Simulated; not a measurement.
**CdS (Hawleyite): second-harmonic generation and kin**

How strongly does CdS (Hawleyite) double the frequency of light?

Program: an electronic-structure code. Level of theory: DFT, PBE, plane-wave PAW, default files, scalar-relativistic, independent-particle optical response without local fields. Results are calculated unless marked as measured.

**1. Set-up**

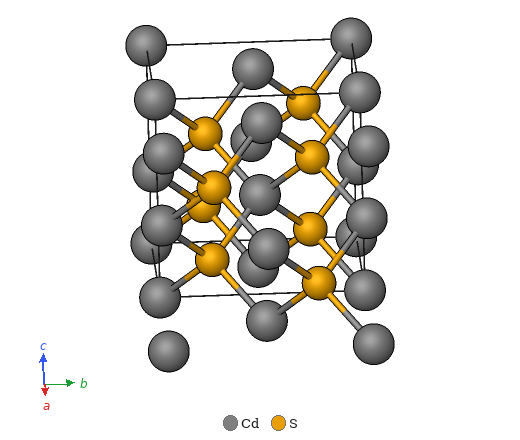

The starting structure, seen slightly off an axis (cadmium grey, sulfur orange). 2×1×1 cells are drawn. This picture shows the conventional cell, with its axes. Bonds to atoms that aren't drawn are left out. Some periodic images of atoms are drawn too.

Coordinates:

```cif
data_structure
_symmetry_space_group_name_H-M 'P 1'
_symmetry_Int_Tables_number 1
_cell_length_a 4.1246
_cell_length_b 4.1246
_cell_length_c 4.1246
_cell_angle_alpha 60.000
_cell_angle_beta 60.000
_cell_angle_gamma 60.000
_cell_volume 49.62
loop_
_atom_site_label
_atom_site_type_symbol
_atom_site_fract_x
_atom_site_fract_y
_atom_site_fract_z
_atom_site_occupancy
Cd1 Cd 0.00000 0.00000 0.00000 1
S2 S 0.75000 0.75000 0.75000 1
```

**2. Ground state and bands**

The self-consistent density comes first; it also tells whether there is a gap, which decides the occupations and the need for a Drude term.

This step: DFT, PBE, plane-wave PAW, default files, scalar-relativistic, ground state.

Input file input.yaml:

```yaml
crystal:
  lattice:
    - [0.0, 2.9165, 2.9165]
    - [2.9165, 0.0, 2.9165]
    - [2.9165, 2.9165, 0.0]
  atoms:
    - { symbol: Cd, position: [0.0, 0.0, 0.0] }
    - { symbol: S, position: [0.75, 0.75, 0.75] }
kpoints:
  mp_grid: { grid: [7, 7, 7] }
  band_path:
    path:
      - [[0.0, 0.0, 0.0], [0.5, 0.0, 0.5], [0.5, 0.25, 0.75], [0.375, 0.375, 0.75], [0.0, 0.0, 0.0], [0.5, 0.5, 0.5], [0.625, 0.25, 0.625], [0.5, 0.25, 0.75], [0.5, 0.5, 0.5], [0.375, 0.375, 0.75]]
      - [[0.625, 0.25, 0.625], [0.5, 0.0, 0.5]]
    npoints: 6
scf:
  occupations: { method: fermi_dirac, width: 0.05 }
  n_extra_bands: 6
hamiltonian:
  xc: pbe
  pseudopotentials: { kind: paw }
output:
  forces: true
  stress: true
  populations: true
  write_bands: true
  write_density: true
  write_potential: true
  elf: true
  volumetric_format: npy
```

The run is started by

```console
$ dft run input.yaml --threads 4 --pin off --max-ram 8192MiB --backend cpu --events-out ev --progress --plain --runs-dir out
```

Numbers of over 12 decimals in the logs are rounded to 6 here.

What it wrote:

```text
[...]
Crystal: 2 atoms, lattice volume = 49.615 Å³
Basis set: ecut = 420 eV, 941 PW (Γ), exchange–correlation on 60×60×60 points (8 copies of the dense FFT grid, shifted against one another)
Bands: 19, of which v1, the nominal top of the filled ones, is band 13 counted from 1 (12 counted from 0)
[...]
Space group: F-43m (ITA 216), of the structure as read, at distance tolerance 3.7e-5 Å
k-points: 20 of 343 (time reversal used)
[...]
preconditioner: auto → none  [insulator: Δε(μ)=1.140 eV  Ē_g=13.978 eV  σ=0.050 eV  W_gap=1.00  n_scr=14 (ndim 8)  ℏωp=22.4 eV  f_vac=0.128  D(μ)=0.00/eV (n_scr^D=0)  ε∞_Penn≈3.6]
[...]
SCF 1 converged in 6 iterations: F = -9157.807298 eV  dr2 = 3.57e-9
[...]
SCF converged after 6 iterations
Free energy (F): -9157.807298 eV
[...]
Fermi energy:    7.516722 eV
[...]
```

It took 0.63 s on 4 threads of Intel Xeon 6975P-C (Granite Rapids), shared host; peak memory 0.47 GiB.

Read-outs, printed or worked out from the files:

| Property | Result |
| --- | --- |
| free energy | -9157.8073 eV |
| Fermi energy | 7.517 eV |
| gap by band count | 1.145 eV |
| electrons | 26 |
| symmetry operations | 24 |
| pressure | 2.850 GPa |
| volume | 49.62 Å³ |
| gap on the path | 1.145 eV |
| least direct gap on the path | 1.145 eV |

There is a gap, 1.15 eV on the path. The cell is left with a pressure of 2.8 GPa, as it stands unrelaxed at this level.

**3. Spectrum**

With the density converged, the vertical transitions are summed over the zone.

This step: DFT, PBE, plane-wave PAW, default files, scalar-relativistic, independent-particle optical response without local fields.

input.yaml, the sections that differ from step 2:

```yaml
kpoints:
  mp_grid: { grid: [7, 7, 7] }
scf:
  occupations: { method: fixed }
output:
  optics:
    e_range: [0, 20]
    de: 0.05
    sigma: 0.15
    nscf_kmesh: { grid: [8, 8, 8] }
    bands: { spectra_wanted_up_to: 20 }
# crystal, hamiltonian: as in step 2
```

What it wrote:

```text
[...]
Crystal: 2 atoms, lattice volume = 49.615 Å³
Basis set: ecut = 420 eV, 941 PW (Γ)
Bands: 17, of which v1, the nominal top of the filled ones, is band 13 counted from 1 (12 counted from 0)
Symmetry: 24 space group operations
[...]
k-points: 20 of 343 (time reversal used)
[...]
SCF iter   1: F=—  HF=-9157.806596 eV  |F-HF|=—  |Δ(HF+E_count)|=         —  Δρ=5.83e-4  dr2=2.03e-4  ethr=1.77e-3  ⟨swp⟩=4.8  Hψ=1460  notcnv=0  defer=37
[...]
SCF iter   8: F=-9157.807305 eV  HF=-9157.807305 eV  |F-HF|=5.46e-12  |Δ(HF+E_count)|=  1.46e-10  Δρ=3.00e-8  dr2=3.30e-13  ethr=1.00e-12  ⟨swp⟩=5.2  Hψ=1154  notcnv=0
SCF 1 converged in 8 iterations: F = -9157.807305 eV  dr2 = 3.30e-13
[...]
NSCF: frozen V_eff on 29 k-points
output.optics: what the bands over the 38 summed would add to eps1, eps2 and the energy-loss function is held between a lower and an upper bound (7 Lanczos steps). eps1, eps2 and their loss function (loss_summed_bands) are given on every row as the summed bands alone make them. Along an axis, on a row where the two bounds hold the loss function to about 1 % of the greater of itself and 0.5 % of |1/eps|, its cell (loss_completed) is given, with the completed eps1 and eps2 that it is formed of (a cell that is left empty reads nan in the table and null in the record). The two bounds hold it so along every axis on all 401 rows up to 20.000 eV. [rest of the remark cut]
SCF converged after 8 iterations
Free energy (F): -9157.807305 eV
[...]
Internal energy: -9157.807305 eV  (E = F + TS)
E sigma→0 (E₀):  -9157.807305 eV
Fermi energy:    6.910637 eV
[...]
--- Band table (eV; the first three rows and the last of 20) ---
  k-point 0: bands = [... 9 lower, -0.3308, 6.9106, 6.9106, 6.9106, 8.0558, 13.4361, 13.4361, 13.4361]
  k-point 1: bands = [... 9 lower, -0.3318, 5.6837, 6.7552, 6.7552, 9.0364, 13.1356, 13.6836, 13.6836]
  k-point 2: bands = [... 9 lower, -0.3220, 4.0162, 6.4328, 6.4328, 9.8045, 13.3372, 13.9740, 13.9740]
  k-point 19: bands = [... 9 lower, 0.2726, 3.0051, 4.4386, 5.1369, 11.8553, 12.4914, 14.2904, 15.3722]
```

Elapsed: 3.9 s, on 4 threads; peak memory 0.79 GiB; 14 s of CPU time.

Read-outs, printed or worked out from the files:

```
electronic dielectric constant ε∞, mean over x, y and z (by symmetry where fewer were run)                                                          : 6.512
absorption onset, first axis (α over 10⁴ cm⁻¹, or the direct gap if that lies higher)                                                               : 1.183 eV
main peak of Im epsilon, first axis                                                                                                                 : 5.729 eV
photocurrent from vertical transitions in a film 500 nm thick on a perfect mirror (two passes), AM1.5G, no front reflection, all carriers collected : 40.04 mA/cm²
least direct gap on the mesh                                                                                                                        : 1.145 eV
bands summed                                                                                                                                        : 38
spectra valid up to                                                                                                                                 : 31.74 eV
program's estimate of the k-sum error in Im epsilon                                                                                                 : 0.12 %
electrons in the f-sum                                                                                                                              : 13.41
```

The Im ε, any direction has structure finer than the step of the table below, so its rows give means over 1 eV, whole bins alone (the curve runs from 0 to 20 eV). Peaks (eV: height): 3.9: 5.61, 5.8: 9.82, 7.0: 8.40.

Im ε, any direction against photon energy; means over each step:

```csv
photon energy (eV),"Im ε, any direction"
1,0.329
2,1.56
3,2.33
4,4.87
5,4.82
6,8.55
7,7.15
8,6.27
9,2.61
10,1.69
11,1.70
12,1.34
13,0.943
14,1.00
15,0.756
16,0.620
17,0.523
18,0.400
19,0.478
```

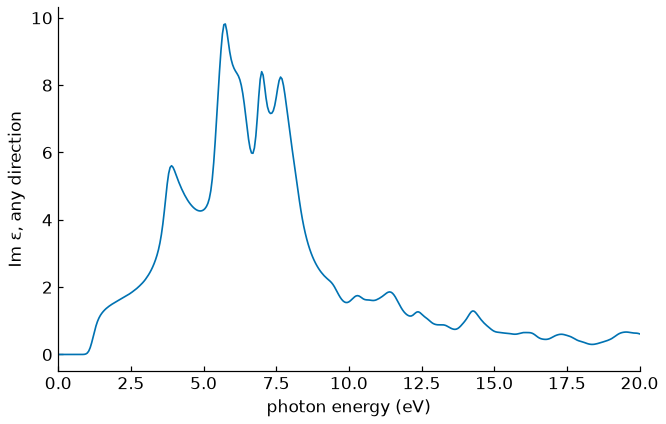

Im ε, any direction, plotted against photon energy.

**4. Second-order susceptibility**

Perturbation theory gives the static χ(2) as a third derivative of the energy, with local fields and without empty bands; it vanishes with a centre of inversion.

This step: DFT, PBE, plane-wave PAW, default files, scalar-relativistic, static second-order response by perturbation theory.

input.yaml, the sections that differ from step 3:

```yaml
dielectric:
  raman: true
# crystal, kpoints, scf, hamiltonian: as in step 3
# output: removed
```

What it wrote:

```text
[...]
Crystal: 2 atoms, lattice volume = 49.615 Å³
Basis set: ecut = 420 eV, 941 PW (Γ), exchange–correlation on 60×60×60 points (8 copies of the dense FFT grid, shifted against one another)
Bands: 17, of which v1, the nominal top of the filled ones, is band 13 counted from 1 (12 counted from 0)
[...]
k-points: 64 of 343 (irreducible under 4 space group operations, time reversal used)
[...]
SCF 1 converged in 7 iterations: F = -9157.807298 eV  dr2 = 2.45e-11
[...]
DFPT response loops at Γ: preconditioner auto → none (the input reference at scf.mixing.eps_inf says where Resta's filter doesn't serve); β = 0.50; Broyden in place of MSR1
[...]
Bands: 14, of which v1, the nominal top of the filled ones, is band 13 counted from 1 (12 counted from 0)
k-points: 110
[...]
SCF 1 converged in 6 iterations: F = -9157.806124 eV  dr2 = 2.28e-11
[...]
SCF converged after 7 iterations
Free energy (F): -9157.807298 eV
[...]
Fermi energy:    6.910642 eV
[...]
ε∞ (high-frequency dielectric tensor):
[...]
solved inside a basis spanned on kpoints, on 10×10×10 k-points transformed towards the longest dipole: ε∞ is read to err by 1.6e-2, Z* by 2.1e-2 e (field_mesh: kpoints solves on kpoints); Z* is corrected for what the basis lacks
[...]
```

Run time: 40 s. Hardware: 4 threads; peak memory 1.2 GiB.

Numbers from this step:

- largest chi(2) component at low energy: 41.45 pm/V

Static second-order susceptibility; symmetry ties some of these components together. Chi2, by row:

```csv
component,χ(2) (pm/V),d (pm/V)
xyz,-41.45,-20.73
```

**5. Outcome**

```json
{"gap on the path": "1.15 eV", "least direct gap on the path": "1.15 eV", "electronic dielectric constant ε∞, mean over x, y and z (by symmetry where fewer were run) (independent particles)": "6.51", "absorption onset, first axis (α over 10⁴ cm⁻¹, or the direct gap if that lies higher)": "1.18 eV", "main peak of Im epsilon, first axis": "5.73 eV", "photocurrent from vertical transitions in a film 500 nm thick on a perfect mirror (two passes), AM1.5G, no front reflection, all carriers collected": "40.0 mA/cm²", "largest chi(2) component at low energy (second-order susceptibility)": "41.5 pm/V"}
```

The largest component at low energy is 41.5 pm/V. In the base spectrum excitons and phonon-assisted transitions are missing, and so are local fields; PBE gaps are as a rule too small, which pulls the onset down and ε∞ up. In the base run ε includes the program's bounded estimate of what the bands above those summed add.

[Logs are printed without paths, hosts, clocks, repeated set-up lines and the standing remarks that a program may print on its own settings, such as how far it seeks lower states.]

[Hosts, paths, dates, database ids (printed as entryN), source tags and the programs' standing remarks are cut or masked in the printed files.]
